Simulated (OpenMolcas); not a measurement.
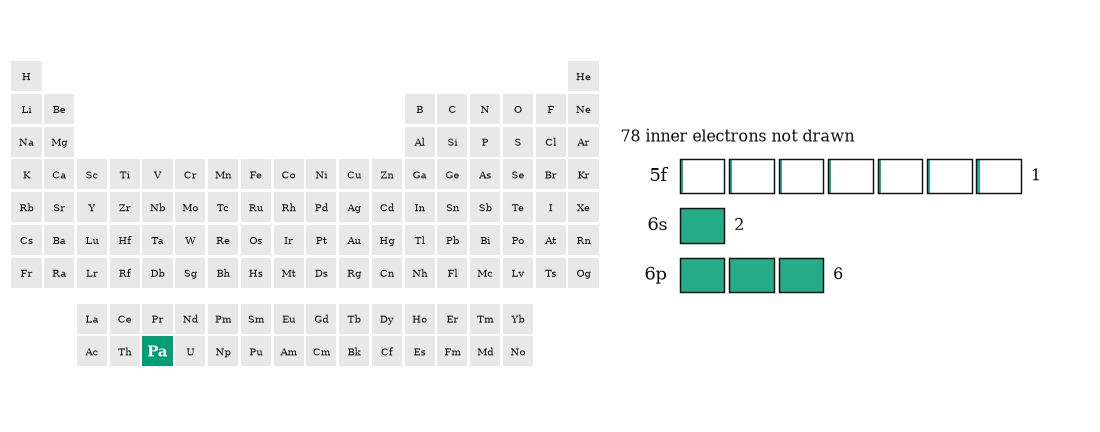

*Left, the place of protactinium in the periodic table; right, the outer shells of the leading configuration of the lowest level: a box for each of the 2l + 1 orbitals, shaded by the share of the shell that is filled, with the electron count at the right.*

**Multiconfigurational calculation, with input and output: Pa⁴⁺**

System: Pa⁴⁺, among 8 point charges of −0.25 e at 2.78 Å, hexagonal bipyramid (D6h), whose field is part of the energies.
Method: state-averaged SS-CASPT2, IPEA shift 0.25, imaginary shift 0.1 hartree, closed shells 6s 6p correlated, active space 1 electron in the shell 5f, basis ANO-RCC-VTZP, DKH2 scalar Hamiltonian, spin-orbit coupling by RASSI with atomic mean-field integrals (OpenMolcas).

Results in brief:

- outcome: converged
- energy of the lowest spin-free term: −27177.14637 hartree
- energy of the lowest spin-orbit level: −27177.16268 hartree
- CASPT2 correlation energy: −0.1962 hartree
- largest spread among components of a term: 34.7 cm⁻¹
- lowest reference weight: 0.950
- hardware: 1 thread of Arm Neoverse V1, 24 GiB of memory available, shared host
- wall time: 4.4 s

Notes:

To bear in mind: point charges have no covalency.

The input:
```
&GATEWAY
Coord
1

Pa 0.0 0.0 0.0
Basis=ANO-RCC-VTZP
Group=XYZ
NoMove
AngMom=0.0 0.0 0.0
AMFI
XField
4 Angstrom 0
2.780000 0.000000 0.000000 -0.250000
1.390000 2.407551 0.000000 -0.250000
1.390000 -2.407551 0.000000 -0.250000
0.000000 0.000000 2.780000 -0.250000
&SEWARD
&RASSCF
FileOrb=start.orb
Symmetry=2
Spin=2
nActEl=1 0 0
Inactive=21 22
Ras2=0 7
CIRoot=7 7 1
SDav=7
CIMx=300
Iter=120 100
PrWF=0.3
OrbListing=Nothing
MaxOrb=0
>>> COPY $Project.JobIph JOB001
&RASSI
NrOfJobIphs=1 7
1 2 3 4 5 6 7
IphNames
JOB001
EJob
SpinOrbit
DIPRint=1.0
SOCoupling=1000.0
Subsets=2
Property=9
'ANGMOM' 1 'ANGMOM' 2 'ANGMOM' 3 'MLTPL  1' 1 'MLTPL  1' 2 'MLTPL  1' 3
'AMFI' 1 'AMFI' 2 'AMFI' 3
SOProperty=3
'ANGMOM' 1 'ANGMOM' 2 'ANGMOM' 3
>>> COPY JOB001 $Project.JobIph
&CASPT2
Multistate=7 1 2 3 4 5 6 7
NoMult
Frozen=20 19
IPEA=0.25
Imaginary=0.1
MaxIter=60
WThr=0.0 0.3 0.05
PrWF=0.5
NoMix
```

The file start.orb holds starting orbitals from an earlier step. A driver script formed the levels outside the program, from RASSI's spin-orbit matrix and the CASPT2 energies (for multi-state variants, the effective Hamiltonian), averaged over the components of each term or state. The log and the time are those of the CASPT2 step.

Launched with:
```bash
OMP_NUM_THREADS=1 MOLCAS_MEM=2252 MOLCAS_PROJECT=a pymolcas a.inp > a.log  # once for each step of the input, in one work folder
```

The program's output (extracts):
```
--- CASPT2 ---
Orbital specifications:
      -----------------------

      Symmetry species                           1   2
                                                ag  au
      Frozen orbitals                           20  19
      Inactive orbitals                          1   3
      Active orbitals                            0   7
      Secondary orbitals                        36  34
      Deleted orbitals                           0   0
      Number of basis functions                 57  63
Type of calculation                        SS-CASPT2
      Fock operator                              state-specific
      IPEA shift                                 0.25
      Real shift                                 0.00
      Imaginary shift                            0.10
      The input orbitals will be transformed to quasi-canonical
Reference energy:      -27176.9502047199
      E2 (Non-variational):      -0.1955116994
      Shift correction:          -0.0001568542
      E2 (Variational):          -0.1956685536
      Total energy:          -27177.1458732735
      Residual norm:              0.0000001424
      Reference weight:           0.95094
      Contributions to the CASPT2 correlation energy
      Active & Virtual Only:          0.0000000000
      One Inactive Excited:          -0.0439084992
      Two Inactive Excited:          -0.1516032002
Reference energy:      -27176.9502047196
      E2 (Non-variational):      -0.1955311247
      Shift correction:          -0.0001570350
      E2 (Variational):          -0.1956881597
      Total energy:          -27177.1458928793
      Residual norm:              0.0000001442
      Reference weight:           0.95092
      Contributions to the CASPT2 correlation energy
      Active & Virtual Only:          0.0000000000
      One Inactive Excited:          -0.0439279245
      Two Inactive Excited:          -0.1516032002
::    CASPT2 Root  1     Total energy: -27177.14587327
::    CASPT2 Root  2     Total energy: -27177.14589288
::    CASPT2 Root  3     Total energy: -27177.14645361
::    CASPT2 Root  4     Total energy: -27177.14629530
::    CASPT2 Root  5     Total energy: -27177.14566996
::    CASPT2 Root  6     Total energy: -27177.14424787
::    CASPT2 Root  7     Total energy: -27177.14395282
```

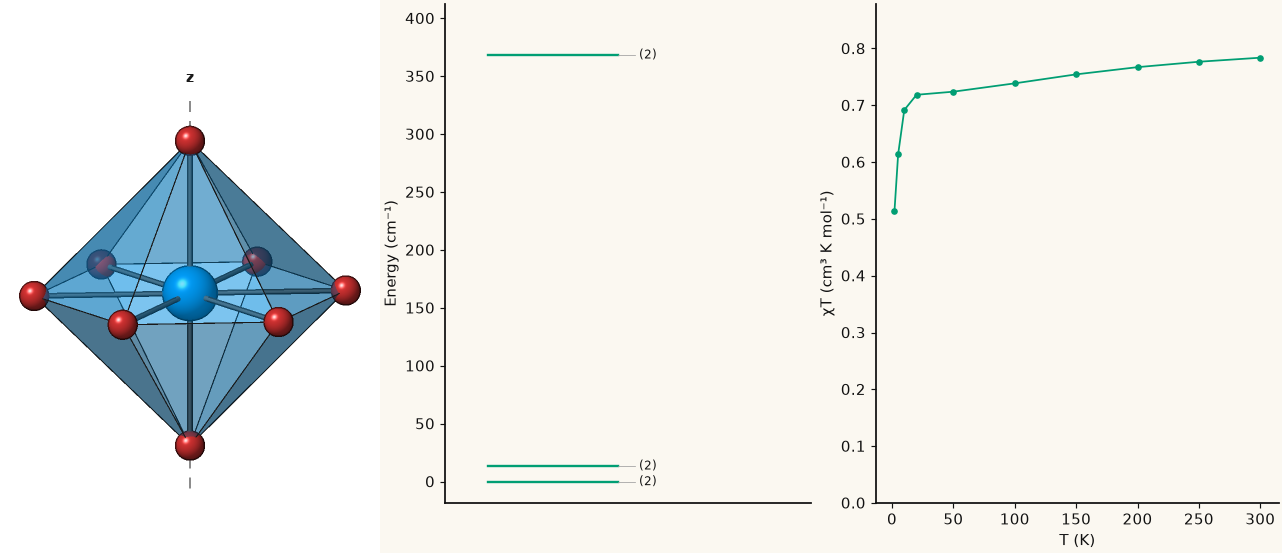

*Pa⁴⁺ (5f) among 8 point charges of −0.25 e at 2.78 Å, arranged as: hexagonal bipyramid (D6h), with its levels and susceptibility. Labels give the representation in O, Td, D4 or D3 as the site allows (double group for half-integer spin) where it could be assigned and, in brackets, the degeneracy; spin-free states, where drawn, share the zero of the spin-orbit levels. Powder susceptibility by Van Vleck's formula.*

The ground level is a Kramers doublet, 100 % from states of spin multiplicity 2, effective J = 2.50, with |mJ| = 1/2 the largest share (100 %). Its principal g values are 0.83, 2.58 and 2.58, easy-plane. The next level lies at 14 cm⁻¹. The lowest J multiplet spreads over 368 cm⁻¹. χT is 0.513 cm³ K mol⁻¹ at 2 K and 0.784 at 300 K, an effective moment of 2.50 μB.
